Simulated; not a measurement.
# CrPbO4 (Crocoite): band gap by G0W0 on HSE06, part 2 of 2

How far does one-shot GW move the HSE06 gap of CrPbO4 (Crocoite)?

HSE06, then G0W0 on it, plane waves, PAW. Known limits of the many-body steps: finite bands, screening cutoff and k mesh; no spin-orbit coupling in G0W0; no spin polarisation.

So far. Step 2 (The starting point: HSE06): Over mesh and listed points the gap is 2.758 eV, from k = (-0.500, 0.000, 0.250) to k = (-0.500, 0.000, 0.000). The least direct gap found is 2.845 eV, at k = (-0.500, 0.000, 0.000). On the 4×2×2 mesh alone the same run gives 2.824 eV, so that mesh misses an edge of HSE06: 2.824 − 2.758 = +0.066 eV. Step 3 (One-shot GW): Over all 8 irreducible mesh points the G0W0 gap is 3.843 eV, from k = (-0.500, 0.000, -0.500) to k = (-0.500, 0.000, 0.000).

In doubt: masses and optical values from hybrid runs of this build are listed as unsure (step 3), which bears on the screening that GW takes from such a start.

## (3) One-shot GW (continued)

Level of this step: G0W0 on HSE06, plane waves, PAW.

Labels follow the order of the start: v1 is the top filled band, c1 the lowest empty one; levels that stay degenerate share a row, the window can cut a multiplet, doubted levels are not marked in this list, bands outside the window were not corrected, and the list may be a part of the corrected levels. Levels before and after the correction, in eV, zero at the valence-band top of each column:

|  | conduction bottom | valence top |
| --- | --- | --- |
| HSE06 | 2.83 | 0.00 |
| G0W0 | 3.84 | 0.00 |

|  | level | occupation | energy (eV) |
| --- | --- | --- | --- |
| HSE06 | (-0.5 0 0) v3 | 2 | -0.721 |
| HSE06 | (-0.5 0 0) v2 | 2 | -0.441 |
| HSE06 | (-0.5 0 0) v1 | 2 | -0.021 |
| HSE06 | (-0.5 0 0) c1 | 0 | 2.832 |
| HSE06 | (-0.5 0 0) c2 | 0 | 3.353 |
| HSE06 | (-0.5 0 0) c3 | 0 | 3.387 |
| HSE06 | (-0.5 0 -0.5) v3 | 2 | -0.886 |
| HSE06 | (-0.5 0 -0.5) v2-v1 | 2 | 0.000 |
| HSE06 | (-0.5 0 -0.5) c1-c2 | 0 | 3.118 |
| HSE06 | (-0.5 0 -0.5) c3 | 0 | 3.469 |
| G0W0 | (-0.5 0 0) v3 | 2 | -0.719 |
| G0W0 | (-0.5 0 0) v2 | 2 | -0.343 |
| G0W0 | (-0.5 0 0) v1 | 2 | -0.068 |
| G0W0 | (-0.5 0 0) c1 | 0 | 3.843 |
| G0W0 | (-0.5 0 0) c2 | 0 | 4.399 |
| G0W0 | (-0.5 0 0) c3 | 0 | 4.470 |
| G0W0 | (-0.5 0 -0.5) v3 | 2 | -0.774 |
| G0W0 | (-0.5 0 -0.5) v2-v1 | 2 | 0.000 |
| G0W0 | (-0.5 0 -0.5) c1-c2 | 0 | 4.159 |
| G0W0 | (-0.5 0 -0.5) c3 | 0 | 4.524 |

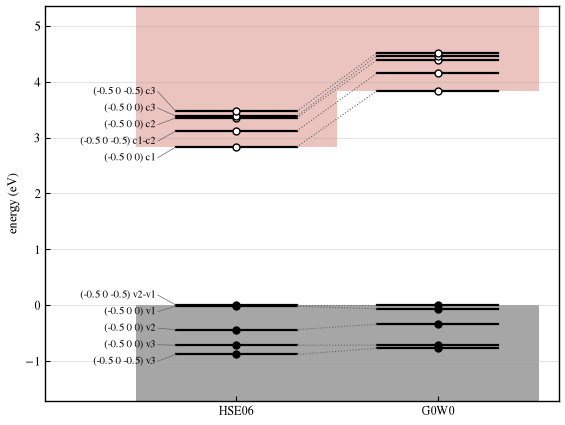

Levels before and after the correction. Shaded: valence and conduction bands. Filled marks are occupied levels, open marks empty ones.

The parts of the quasiparticle energy for the two states that bound the G0W0 gap, in eV on the run's own scale (QP = start + Σx + Σc − Vxc, with Σc at the quasiparticle energy):

| edge | k | band | start | Σx | Σc | Vxc | Z | QP |
| --- | --- | --- | --- | --- | --- | --- | --- | --- |
| valence top | (-0.500, 0.000, -0.500) | 103 | 5.195 | −23.562 | 2.678 | −21.182 | 0.785 | 5.493 |
| conduction bottom | (-0.500, 0.000, 0.000) | 105 | 8.027 | −17.298 | −4.541 | −23.149 | 0.765 | 9.336 |

For a hybrid start, Vxc holds its share of exact exchange.

## (4) The runs together

Each gap is the least one over the points named; times are wall times on shared hosts, not benchmarks. A G0W0 time includes the run's own self-consistent start. Runs with listed points see these and the mesh alone, so an edge that moves elsewhere is missed.

| level | mesh | files, cutoff | bands summed, screening | points | gap (eV) | valence top | conduction bottom | least direct gap (eV) | time |
| --- | --- | --- | --- | --- | --- | --- | --- | --- | --- |
| HSE06 | 4×2×2 | soft_2 PAW, 420 eV | - | mesh and listed points | 2.758 | (-0.500, 0.000, 0.250) | (-0.500, 0.000, 0.000) | 2.845 | 25 s |
| G0W0@HSE06 | 2×2×2 | soft_2 PAW, 420 eV | 531, 66 eV | all 8 irreducible mesh points | 3.843 | (-0.500, 0.000, -0.500) | (-0.500, 0.000, 0.000) | 3.911 | 39 s |

Computed less measured, in eV, for the reports listed at the start; nothing is added to the computed values:

| row | computed (eV) | 2.3 eV (2014) |
| --- | --- | --- |
| HSE06, gap | 2.758 | +0.458 |
| G0W0@HSE06, gap | 3.843 | +1.543 |
| G0W0@HSE06, least direct gap | 3.911 | +1.611 |

## (5) Results

```json
{
 "HSE06 gap over mesh and listed points": "2.758 eV, from k = (-0.500, 0.000, 0.250) to k = (-0.500, 0.000, 0.000)",
 "G0W0@HSE06 gap over all 8 irreducible mesh points": "3.843 eV, from k = (-0.500, 0.000, -0.500) to k = (-0.500, 0.000, 0.000)",
 "GW settings": "2×2×2 mesh, 427 empty bands, screening to 66 eV",
 "known limits": "finite bands, screening cutoff and k mesh; no spin-orbit coupling in G0W0; no spin polarisation"
}
```

Over all 8 irreducible mesh points the G0W0 gap is 3.843 eV, from k = (-0.500, 0.000, -0.500) to k = (-0.500, 0.000, 0.000). The HSE06 gap of this run on the mesh is 2.832 eV. The two states that bound the G0W0 gap lie that far apart at the start, so the correction of the gap is 3.843 − 2.832 = +1.011 eV. The valence state moves by 5.493 − 5.195 = +0.298 eV and the conduction state by 9.336 − 8.027 = +1.309 eV, on the run's own scale; how far single levels stand from their limit in bands is not shown. Over mesh and listed points, HSE06 puts the valence top at k = (-0.500, 0.000, 0.250), where no G0W0 correction was computed. The G0W0 gap over the whole zone is therefore not known from this run; at its settings it can only be equal to or under the 3.843 eV found, and no correction is carried over from another point. For the start itself the gap is 2.758 eV over mesh and listed points and 2.832 eV on the mesh of the G0W0 run, in runs that differ in mesh (4×2×2 and 2×2×2). No second run with other bands and screening cutoff is shown, so the distance to the basis limit is not known. On another start, G0W0@LDA runs of this series (2×2×2 mesh, soft_2 PAW; not shown as steps) give 3.840 eV with 255 bands and 33 eV, 3.560 eV with 531 bands and 66 eV and 3.471 eV with 1022 bands and 110 eV. The program doubts an edge level of G0W0@LDA with 531 bands (2×2×2, soft_2 PAW). G0W0 on other starts in this series, not shown as steps and not all at these settings: 3.560 eV on LDA (2×2×2, soft_2 PAW, 531 bands, 66 eV) and 3.579 eV on r2SCAN (2×2×2, soft_2 PAW, 531 bands, 66 eV). The program doubts an edge level of G0W0@LDA with 531 bands (2×2×2, soft_2 PAW). Two runs of this series at another level, not shown as steps, test spin-orbit coupling. LDA+SOC against LDA: 1.677 − 1.750 = −0.073 eV, with the same mesh, set of files (read in its fully relativistic form for the spin-orbit run) and cutoff, and both edges at the same k points. The spin-orbit run sees mesh and listed points alone, so its gap is an upper bound: the coupling can move an edge off these points, and the change over the zone, its sign included where it is small, is not known. What spin-orbit coupling does to the G0W0 levels was not computed, so no sum with the G0W0 gap is formed. Against experiment, G0W0@HSE06 at 3.843 eV lies +1.543 eV from 2.3 eV (2014). The differences hold parts that these runs do not separate: finite bands, cutoffs and mesh, points of the zone that were not corrected, the start of G0W0, spin-orbit coupling missing from it, static nuclei, no electron-hole attraction, and what each experiment reads as the gap. How much each gives is not known from the steps shown. The G0W0 runs are scalar-relativistic. The runs have no spin polarisation, and the cell holds Cr; whether a magnetic state lies lower is not shown here. Where d states form a band edge, one-shot GW is known to depend on its start; the orbital character of the edges was not analysed here. No pair of G0W0 runs that differ in the mesh alone is shown (2×2×2 is a supercell whose nearest images lie 14 Å apart), so the error from the mesh is not known here. G0W0 is shown with one set of atomic data (soft_2 PAW), so the error from the files is not known here.

Wall times in the study that this comes from, which may hold more runs than are used here (CrPbO4, 24 atoms), all on 1 × NVIDIA GB200 (shared by up to 2 runs) with 24 threads of Arm Neoverse V2, shared host:

| run | level | k-mesh | cutoff | empty bands | screening cutoff | frequencies | wall time |
| --- | --- | --- | --- | --- | --- | --- | --- |
| SCF and bands | LDA | 4×4×4 | 420 eV | – | – | – | 4 s |
| G0W0 | LDA | 2×2×2 | 420 eV | 918 | 110 eV | contour deformation | 16 s |
| SCF and bands | HSE06 | 4×2×2 | 420 eV | – | – | – | 25 s |
| SCF and bands | LDA, spin-orbit | 4×4×4 | 420 eV | – | – | – | 4.8 s |
| G0W0 | LDA | 2×2×2 | 420 eV | 151 | 33 eV | contour deformation | 4.2 s |
| G0W0 | LDA | 2×2×2 | 420 eV | 427 | 66 eV | contour deformation | 7.2 s |
| G0W0 | HSE06 | 2×2×2 | 420 eV | 427 | 66 eV | contour deformation | 39 s |
| G0W0 | r2SCAN | 2×2×2 | 500 eV | 427 | 66 eV | contour deformation | 10 s |

[Paths, hosts, dates, memory and timing lines, banners, echoed tables and standing remarks are left out of the program output.]

[Logs are printed without paths, hosts, clocks, repeated set-up lines and the standing remarks that a program may print on its own settings, such as how far it seeks lower states.]

[Runs of the session that timed out or met a known fault of the program may be left out.]

[Cells called generated may have been cut or substituted from an entry of the Crystallography Open Database or the Materials Project.]

[Hosts, paths, dates, database ids (printed as entryN), source tags and the programs' standing remarks are cut or masked in the printed files.]

[Where an RPA ε∞ is given, it is that of the G0W0 mesh and is not shown converged in it. Names of k-points follow the symmetry that the program found, which can be lower than the space group named. Band edges on a path are those of the sampled points; other points can move an edge, and change direct to indirect where valleys lie close.]

[Hybrid gaps are those of their k-mesh and are not shown converged in it.]
